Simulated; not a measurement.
# Geometry relaxation, with input and output: LiTa8N8 (part 1 of 2)

System: LiTa8N8 (defect cell, 17 atoms in the cell).
Method: DFT PBE, scalar-relativistic, plane waves, PAW, no spin polarisation.

The structure derives from an entry of the Crystallography Open Database. It belongs to a series of runs on one base structure; here: Li interstitial, charge +0, atoms relaxed at the host's cell.

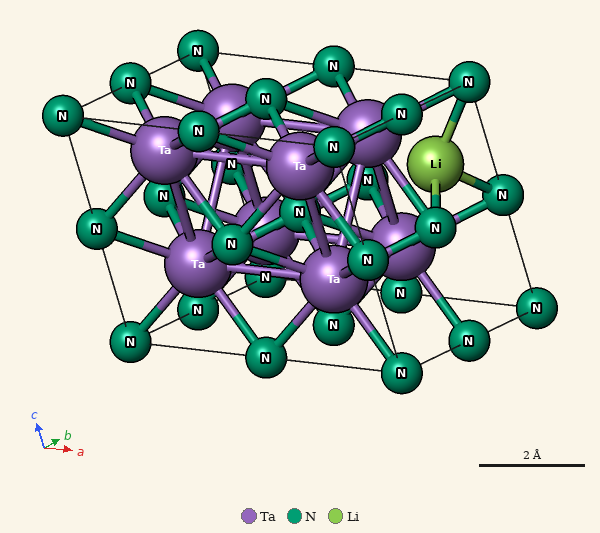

The input geometry (ball-and-stick view of the cell of the calculation, seen slightly off an axis).

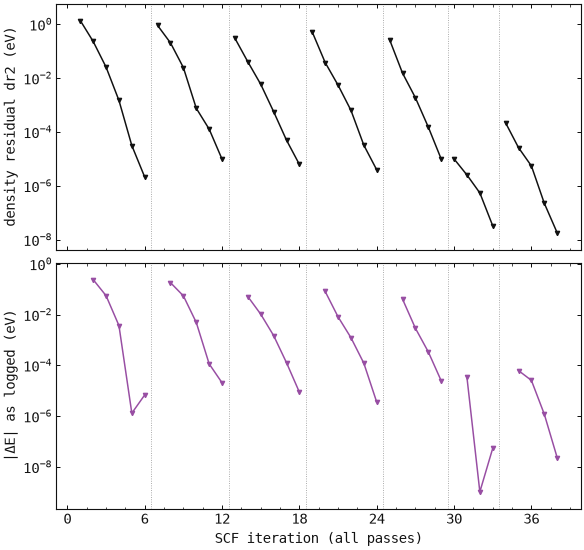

Convergence of the self-consistent field: density residual dr2 and size of the energy change against the SCF iteration. The dotted lines part the SCF passes of the relaxation: geometry steps, rejected trials and re-solves on a re-selected basis. The 7 passes take 4 to 6 iterations each, 38 in all.

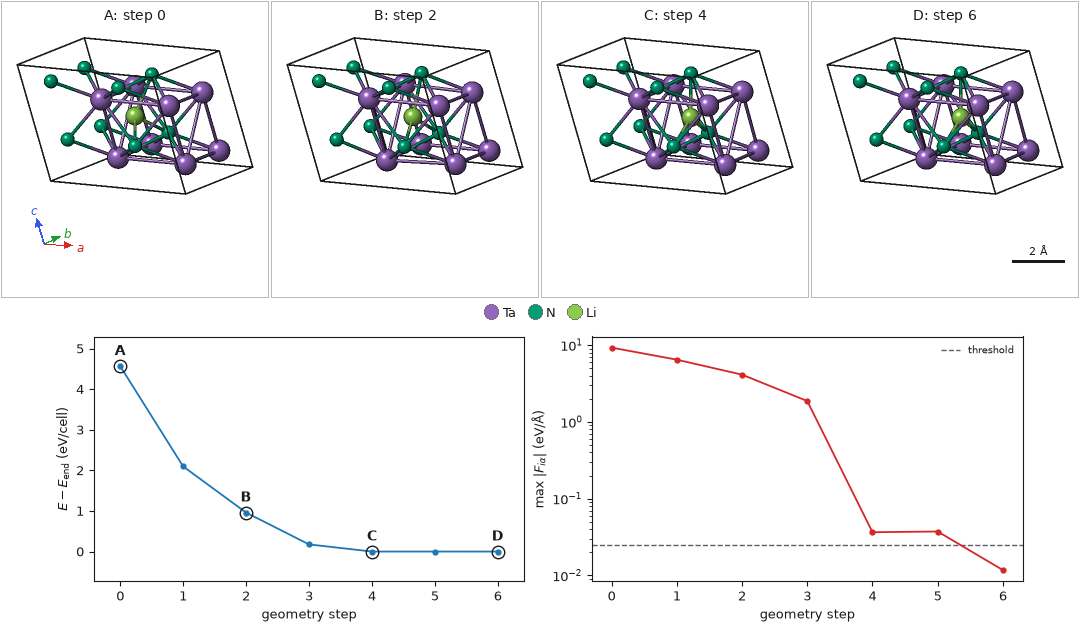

Frames of the relaxation (ball-and-stick view of the cell of the calculation (origin shifted), seen slightly off an axis) above the curves, on which the letters mark them (the first geometry is step 0 here and step 1 in the log).

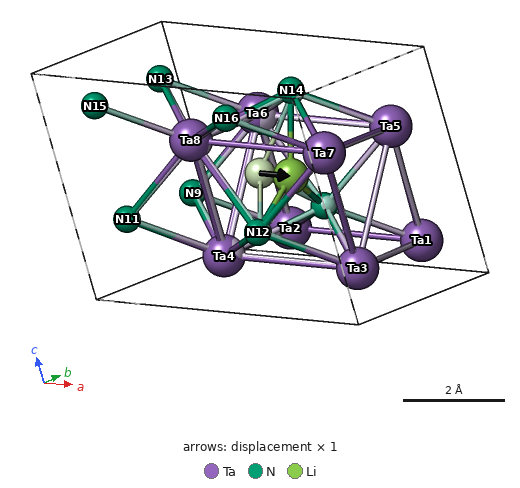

Start (faint) and end (solid) with the displacements as black arrows, at true length (ball-and-stick view of the cell of the calculation (origin shifted), seen slightly off an axis). Over 6 geometry steps the energy falls by 4.567 eV per cell of the calculation. The largest force component goes from 9.3 to 0.012 eV/Å. Li17 moves most: 0.68 Å. Largest moves by element: Li 0.68 Å, Ta 0.08 Å, N 0.06 Å. The cell stays as it was. Among the contacts that change: N10–Li17 1.851 → 1.740 Å, Ta3–Ta5 2.950 → 2.886 Å, Ta3–Ta4 2.898 → 2.952 Å, Ta3–N10 2.236 → 2.282 Å. Among the angles that change: N10–Li17–N12 105.7° → 120.0°, Ta3–N16–Ta4 80.8° → 83.1°, Ta3–N11–Ta7 82.5° → 84.6°. (Atoms are counted from 1 in the order of the input.)

The input and output of the run follow.

Input
```yaml
crystal:
  lattice:
    - [0.0, 0.0, -5.7955432028]
    - [2.9501846797, -5.1098697569, 0.0]
    - [-5.9003693593, 0.0, 0.0]
  atoms:
    - { symbol: Ta, position: [0.25, 0.1666666667, 0.3333333333] }
    - { symbol: Ta, position: [0.75, 0.1666666667, 0.3333333333] }
    - { symbol: Ta, position: [0.25, 0.6666666667, 0.3333333333] }
    - { symbol: Ta, position: [0.75, 0.6666666667, 0.3333333333] }
    - { symbol: Ta, position: [0.25, 0.1666666667, 0.8333333333] }
    - { symbol: Ta, position: [0.75, 0.1666666667, 0.8333333333] }
    - { symbol: Ta, position: [0.25, 0.6666666667, 0.8333333333] }
    - { symbol: Ta, position: [0.75, 0.6666666667, 0.8333333333] }
    - { symbol: "N", position: [0.5, 0.0, 0.5] }
    - { symbol: "N", position: [0.0, 0.0, 0.5] }
    - { symbol: "N", position: [0.5, 0.5, 0.5] }
    - { symbol: "N", position: [0.0, 0.5, 0.5] }
    - { symbol: "N", position: [0.5, 0.0, 0.0] }
    - { symbol: "N", position: [0.0, 0.0, 0.0] }
    - { symbol: "N", position: [0.5, 0.5, 0.0] }
    - { symbol: "N", position: [0.0, 0.5, 0.0] }
    - { symbol: Li, position: [0.875, 0.8333333333, 0.6666666667] }
basis:
  ecutwfc: 420
  xc_grid: 2
kpoints:
  mp_grid: { grid: [1, 1, 1], shift: [0.0, 0.0, 0.0] }
hamiltonian:
  xc: pbe
scf:
  occupations: { method: gaussian, width: 0.1 }
output:
  forces: true
  stress: false
  eigenvalues: true
relax:
  adjacent_minimum: "off"
  f_tol: 0.025
  max_steps: 45
```

Run as:
```bash
dft run input.yaml --threads 4 --pin off --max-ram 10240MiB --backend cpu --events-out ev --progress --plain --runs-dir out
```

Log
```
Engine: dft, x86_64-unknown-linux-gnu
Pseudopotentials: kind: paw
Pseudopotential: Ta, paw, valence charge 13, recommended cutoff 420 eV (normal), Ta.paw
Pseudopotential: N, paw, valence charge 5, recommended cutoff 420 eV (normal), N.paw
Pseudopotential: Li, paw, valence charge 3, recommended cutoff 420 eV (normal), Li.paw
Functional definition: PBE
  parameter kappa = 0.804
  parameter beta = 0.06672455060314922
  exchange = pbe_x(kappa = kappa, mu = beta*pi^2/3)
  correlation = pbe_c(beta = beta)
Crystal: 17 atoms, lattice volume = 174.736 Å³
Basis set: ecut = 420 eV, 3379 PW (Γ), exchange–correlation on 80×80×80 points (8 copies of the dense FFT grid, shifted against one another)
Bands: 91, of which v1, the nominal top of the filled ones, is band 74 counted from 1 (73 counted from 0)
Symmetry: 6 space group operations
Space group: P3m1 (ITA 156), of the structure as read, at distance tolerance 5.6e-5 Å
k-points: 1
Non-local potential: Ta, projectors of the file, l = 0: 3, l = 1: 2, l = 2: 2, l = 3: 1
Non-local potential: N, projectors of the file, l = 0: 2, l = 1: 2, l = 2: 1
Non-local potential: Li, projectors of the file, l = 0: 3, l = 1: 2, l = 2: 1
PAW form: soft (Blöchl's): semilocal exchange-correlation on the pseudo side does not see the compensation charge
PAW one-centre angular grid: Ta, 590 points (default); XC on 64 Gauss nodes
PAW one-centre angular grid: N, 110 points (default); XC on 64 Gauss nodes
PAW one-centre angular grid: Li, 110 points (default); XC on 64 Gauss nodes
Initial density: superposition of atomic densities (neutral atoms: chi_scale 0, normalization atom), corrected by the library's trained network
Initial wavefunctions: pseudopotential atomic-orbital guess
Functional: x = pbe(κ = 0.804, μ = 0.2195149727645171), c = pbe(β = 0.06672455060314922)
SCF iter   1: F=—  HF=-82746.382681 eV  |F-HF|=—  |Δ(HF+E_count)|=         —  Δρ=2.40e-2  dr2=1.36e0  ethr=1.77e-3  ⟨swp⟩=6.0  Hψ=357  notcnv=0
preconditioner: auto → Resta (q_TF=auto, 2.651 Å⁻¹)  ε∞=7.2  [insulator: Δε(μ)=2.491 eV  Ē_g=10.189 eV  σ=0.100 eV  W_gap=0.81  n_scr=58 (ndim 8)  ℏωp=25.3 eV  f_vac=0.000  D(μ)=22.74/eV (n_scr^D=338)  ε∞_Penn≈7.2]
SCF iter   2: F=—  HF=-82746.144512 eV  |F-HF|=—  |Δ(HF+E_count)|=   2.38e-1  Δρ=1.14e-2  dr2=2.28e-1  ethr=9.27e-4  ⟨swp⟩=2.0  Hψ=128  notcnv=0  defer=10
SCF iter   3: F=—  HF=-82746.089222 eV  |F-HF|=—  |Δ(HF+E_count)|=   5.53e-2  Δρ=3.42e-3  dr2=2.54e-2  ethr=1.55e-4  ⟨swp⟩=2.0  Hψ=116  notcnv=0  defer=10
SCF iter   4: F=—  HF=-82746.085553 eV  |F-HF|=—  |Δ(HF+E_count)|=   3.67e-3  Δρ=9.38e-4  dr2=1.47e-3  ethr=1.73e-5  ⟨swp⟩=2.0  Hψ=111  notcnv=0  defer=10
SCF iter   5: F=—  HF=-82746.085554 eV  |F-HF|=—  |Δ(HF+E_count)|=   1.29e-6  Δρ=1.80e-4  dr2=3.09e-5  ethr=9.98e-7  ⟨swp⟩=2.0  Hψ=128  notcnv=0  defer=13
SCF iter   6: F=-82746.085560 eV  HF=-82746.085561 eV  |F-HF|=5.82e-7  |Δ(HF+E_count)|=   6.76e-6  Δρ=3.69e-5  dr2=2.09e-6  ethr=1.06e-8  ⟨swp⟩=12.0  Hψ=423  notcnv=0
SCF 1 converged in 6 iterations: F = -82746.085560 eV  dr2 = 2.09e-6
  greatest PAW one-centre occupation: 1.002 electrons in one spin orbital (limit 2), on the Li atom at site 16 (counted from 0), in its partial waves of l = 0
relax step   1: F+E_penalty+E_count = -82746.08556004 eV  Δ(F+E_penalty+E_count) = +0.000e0 eV  max|allowed force component| = 9.281e0 eV/Å  Δτ_max = 0.0000 Å  (6 SCF iters, dr2 threshold 1.56e-5 eV, accepted)
Initial density: handed on by an earlier stage of this run
Initial wavefunctions: those handed on with the density
iter 1 solved again at ethr=6.01e-4 eV; its pass at ethr=3.10e-3 eV (dr2=8.83e-1 eV) is discarded
SCF iter   1: F=—  HF=-82748.794618 eV  |F-HF|=—  |Δ(HF+E_count)|=         —  Δρ=1.57e-2  dr2=8.91e-1  ethr=6.01e-4  ⟨swp⟩=1.0  Hψ=346  notcnv=0  defer=2
preconditioner: auto → Resta (q_TF=auto, 2.651 Å⁻¹)  ε∞=7.3  [insulator: Δε(μ)=2.424 eV  Ē_g=10.063 eV  σ=0.100 eV  W_gap=0.75  n_scr=58 (ndim 8)  ℏωp=25.3 eV  f_vac=0.000  D(μ)=18.03/eV (n_scr^D=228)  ε∞_Penn≈7.3]
SCF iter   2: F=—  HF=-82748.614792 eV  |F-HF|=—  |Δ(HF+E_count)|=   1.80e-1  Δρ=7.84e-3  dr2=2.01e-1  ethr=6.01e-4  ⟨swp⟩=3.0  Hψ=118  notcnv=0  defer=2
SCF iter   3: F=—  HF=-82748.560449 eV  |F-HF|=—  |Δ(HF+E_count)|=   5.43e-2  Δρ=3.27e-3  dr2=2.43e-2  ethr=1.37e-4  ⟨swp⟩=2.0  Hψ=131  notcnv=0  defer=2
SCF iter   4: F=—  HF=-82748.555600 eV  |F-HF|=—  |Δ(HF+E_count)|=   4.85e-3  Δρ=5.96e-4  dr2=7.49e-4  ethr=1.65e-5  ⟨swp⟩=2.0  Hψ=131  notcnv=0  defer=10
SCF iter   5: F=—  HF=-82748.555487 eV  |F-HF|=—  |Δ(HF+E_count)|=   1.13e-4  Δρ=2.47e-4  dr2=1.26e-4  ethr=5.10e-7  ⟨swp⟩=2.0  Hψ=147  notcnv=0  defer=10
SCF iter   6: F=-82748.555461 eV  HF=-82748.555467 eV  |F-HF|=5.52e-6  |Δ(HF+E_count)|=   2.03e-5  Δρ=7.39e-5  dr2=9.63e-6  ethr=6.80e-8  ⟨swp⟩=11.0  Hψ=423  notcnv=0
SCF 2 converged in 6 iterations: F = -82748.555461 eV  dr2 = 9.63e-6
relax step   2: F+E_penalty+E_count = -82748.55546142 eV  Δ(F+E_penalty+E_count) = -2.470e0 eV  max|allowed force component| = 6.465e0 eV/Å  Δτ_max = 0.1489 Å  (6 SCF iters, dr2 threshold 1.00e-4 eV, accepted)
iter 1 solved again at ethr=2.02e-4 eV; its pass at ethr=3.10e-3 eV (dr2=2.97e-1 eV) is discarded
SCF iter   1: F=—  HF=-82749.755213 eV  |F-HF|=—  |Δ(HF+E_count)|=         —  Δρ=7.97e-3  dr2=2.97e-1  ethr=2.02e-4  ⟨swp⟩=1.0  Hψ=269  notcnv=0  defer=10
preconditioner: auto → Resta (q_TF=auto, 2.651 Å⁻¹)  ε∞=7.3  [insulator: Δε(μ)=2.335 eV  Ē_g=10.071 eV  σ=0.100 eV  W_gap=0.75  n_scr=58 (ndim 8)  ℏωp=25.3 eV  f_vac=0.000  D(μ)=17.99/eV (n_scr^D=228)  ε∞_Penn≈7.3]
SCF iter   2: F=—  HF=-82749.704263 eV  |F-HF|=—  |Δ(HF+E_count)|=   5.10e-2  Δρ=3.75e-3  dr2=3.99e-2  ethr=2.02e-4  ⟨swp⟩=2.0  Hψ=109  notcnv=0  defer=10
SCF iter   3: F=—  HF=-82749.693992 eV  |F-HF|=—  |Δ(HF+E_count)|=   1.03e-2  Δρ=1.36e-3  dr2=5.84e-3  ethr=2.71e-5  ⟨swp⟩=2.0  Hψ=131  notcnv=0  defer=10
SCF iter   4: F=—  HF=-82749.692510 eV  |F-HF|=—  |Δ(HF+E_count)|=   1.48e-3  Δρ=5.29e-4  dr2=5.63e-4  ethr=3.97e-6  ⟨swp⟩=2.0  Hψ=147  notcnv=0  defer=10
SCF iter   5: F=—  HF=-82749.692384 eV  |F-HF|=—  |Δ(HF+E_count)|=   1.26e-4  Δρ=1.59e-4  dr2=4.91e-5  ethr=3.83e-7  ⟨swp⟩=2.0  Hψ=120  notcnv=0  defer=10
SCF iter   6: F=-82749.692371 eV  HF=-82749.692375 eV  |F-HF|=4.61e-6  |Δ(HF+E_count)|=   8.66e-6  Δρ=5.39e-5  dr2=6.16e-6  ethr=3.34e-8  ⟨swp⟩=12.0  Hψ=409  notcnv=0
SCF 3 converged in 6 iterations: F = -82749.692371 eV  dr2 = 6.16e-6
  greatest PAW one-centre occupation: 1.001 electrons in one spin orbital (limit 2), on the Li atom at site 16 (counted from 0), in its partial waves of l = 0
relax step   3: F+E_penalty+E_count = -82749.69237077 eV  Δ(F+E_penalty+E_count) = -1.137e0 eV  max|allowed force component| = 4.127e0 eV/Å  Δτ_max = 0.1939 Å  (6 SCF iters, dr2 threshold 1.00e-4 eV, accepted)
SCF iter   1: F=—  HF=-82750.566709 eV  |F-HF|=—  |Δ(HF+E_count)|=         —  Δρ=9.21e-3  dr2=5.07e-1  ethr=2.44e-3  ⟨swp⟩=4.0  Hψ=212  notcnv=0
preconditioner: auto → Resta (q_TF=auto, 2.651 Å⁻¹)  ε∞=7.3  [insulator: Δε(μ)=2.259 eV  Ē_g=10.095 eV  σ=0.100 eV  W_gap=0.75  n_scr=58 (ndim 8)  ℏωp=25.3 eV  f_vac=0.000  D(μ)=17.99/eV (n_scr^D=228)  ε∞_Penn≈7.3]
SCF iter   2: F=—  HF=-82750.485492 eV  |F-HF|=—  |Δ(HF+E_count)|=   8.12e-2  Δρ=3.68e-3  dr2=3.75e-2  ethr=3.45e-4  ⟨swp⟩=3.0  Hψ=120  notcnv=0  defer=1
SCF iter   3: F=—  HF=-82750.477405 eV  |F-HF|=—  |Δ(HF+E_count)|=   8.09e-3  Δρ=1.48e-3  dr2=5.42e-3  ethr=2.55e-5  ⟨swp⟩=2.0  Hψ=110  notcnv=0  defer=1
SCF iter   4: F=—  HF=-82750.476184 eV  |F-HF|=—  |Δ(HF+E_count)|=   1.22e-3  Δρ=5.74e-4  dr2=6.29e-4  ethr=3.68e-6  ⟨swp⟩=2.0  Hψ=130  notcnv=0  defer=6
SCF iter   5: F=—  HF=-82750.476064 eV  |F-HF|=—  |Δ(HF+E_count)|=   1.20e-4  Δρ=1.45e-4  dr2=3.19e-5  ethr=4.28e-7  ⟨swp⟩=2.0  Hψ=120  notcnv=0  defer=6
SCF iter   6: F=-82750.476058 eV  HF=-82750.476061 eV  |F-HF|=3.06e-6  |Δ(HF+E_count)|=   3.51e-6  Δρ=4.23e-5  dr2=3.88e-6  ethr=2.17e-8  ⟨swp⟩=11.0  Hψ=384  notcnv=0
SCF 4 converged in 6 iterations: F = -82750.476058 eV  dr2 = 3.88e-6
relax step   4: F+E_penalty+E_count = -82750.47605787 eV  Δ(F+E_penalty+E_count) = -7.837e-1 eV  max|allowed force component| = 1.870e0 eV/Å  Δτ_max = 0.2000 Å  (6 SCF iters, dr2 threshold 1.00e-4 eV, accepted)
SCF iter   1: F=—  HF=-82750.696064 eV  |F-HF|=—  |Δ(HF+E_count)|=         —  Δρ=6.51e-3  dr2=2.63e-1  ethr=1.76e-3  ⟨swp⟩=4.0  Hψ=178  notcnv=0  defer=10
preconditioner: auto → Resta (q_TF=auto, 2.651 Å⁻¹)  ε∞=7.3  [insulator: Δε(μ)=2.271 eV  Ē_g=10.104 eV  σ=0.100 eV  W_gap=0.75  n_scr=58 (ndim 8)  ℏωp=25.3 eV  f_vac=0.000  D(μ)=17.99/eV (n_scr^D=228)  ε∞_Penn≈7.3]
SCF iter   2: F=—  HF=-82750.655440 eV  |F-HF|=—  |Δ(HF+E_count)|=   4.06e-2  Δρ=2.56e-3  dr2=1.52e-2  ethr=1.79e-4  ⟨swp⟩=3.0  Hψ=116  notcnv=0  defer=10
SCF iter   3: F=—  HF=-82750.652558 eV  |F-HF|=—  |Δ(HF+E_count)|=   2.88e-3  Δρ=1.05e-3  dr2=1.85e-3  ethr=1.03e-5  ⟨swp⟩=2.0  Hψ=110  notcnv=0  defer=10
SCF iter   4: F=—  HF=-82750.652222 eV  |F-HF|=—  |Δ(HF+E_count)|=   3.37e-4  Δρ=2.91e-4  dr2=1.51e-4  ethr=1.26e-6  ⟨swp⟩=2.0  Hψ=128  notcnv=0  defer=10
SCF iter   5: F=-82750.652193 eV  HF=-82750.652197 eV  |F-HF|=4.18e-6  |Δ(HF+E_count)|=   2.45e-5  Δρ=8.19e-5  dr2=9.83e-6  ethr=6.80e-8  ⟨swp⟩=9.0  Hψ=399  notcnv=0
SCF 5 converged in 5 iterations: F = -82750.652193 eV  dr2 = 9.83e-6
relax step   5: F+E_penalty+E_count = -82750.65219301 eV  Δ(F+E_penalty+E_count) = -1.761e-1 eV  max|allowed force component| = 3.659e-2 eV/Å  Δτ_max = 0.1379 Å  (5 SCF iters, dr2 threshold 1.00e-4 eV, accepted)
iter 1 solved again at ethr=6.70e-9 eV; its pass at ethr=3.10e-3 eV (dr2=9.85e-6 eV) is discarded
SCF iter   1: F=—  HF=-82750.652229 eV  |F-HF|=—  |Δ(HF+E_count)|=         —  Δρ=8.18e-5  dr2=9.85e-6  ethr=6.70e-9  ⟨swp⟩=1.0  Hψ=218  notcnv=0
preconditioner: auto → Resta (q_TF=auto, 2.651 Å⁻¹)  ε∞=7.3  [insulator: Δε(μ)=2.282 eV  Ē_g=10.100 eV  σ=0.100 eV  W_gap=0.75  n_scr=58 (ndim 8)  ℏωp=25.3 eV  f_vac=0.000  D(μ)=17.99/eV (n_scr^D=228)  ε∞_Penn≈7.3]
SCF iter   2: F=—  HF=-82750.652196 eV  |F-HF|=—  |Δ(HF+E_count)|=   3.30e-5  Δρ=4.50e-5  dr2=2.50e-6  ethr=6.70e-9  ⟨swp⟩=2.0  Hψ=109  notcnv=0
SCF iter   3: F=—  HF=-82750.652196 eV  |F-HF|=—  |Δ(HF+E_count)|=   1.02e-9  Δρ=1.72e-5  dr2=5.39e-7  ethr=1.70e-9  ⟨swp⟩=2.0  Hψ=107  notcnv=0
SCF iter   4: F=-82750.652196 eV  HF=-82750.652196 eV  |F-HF|=1.63e-8  |Δ(HF+E_count)|=   5.32e-8  Δρ=4.38e-6  dr2=3.24e-8  ethr=6.80e-11  ⟨swp⟩=4.0  Hψ=352  notcnv=0
SCF 6 converged in 4 iterations: F = -82750.652196 eV  dr2 = 3.24e-8
relax step   6: F+E_penalty+E_count = -82750.65219621 eV  Δ(F+E_penalty+E_count) = -3.201e-6 eV  max|allowed force component| = 3.735e-2 eV/Å  Δτ_max = 0.0000 Å  (4 SCF iters, accepted)
```

The PBE relaxation behind this (17 atoms in its input) took 6.1 s (wall time) on 4 threads of Intel Xeon at 2.7 GHz, with a peak memory of 0.4 GiB. The machine was shared, so the time is rough. The program was a development build.
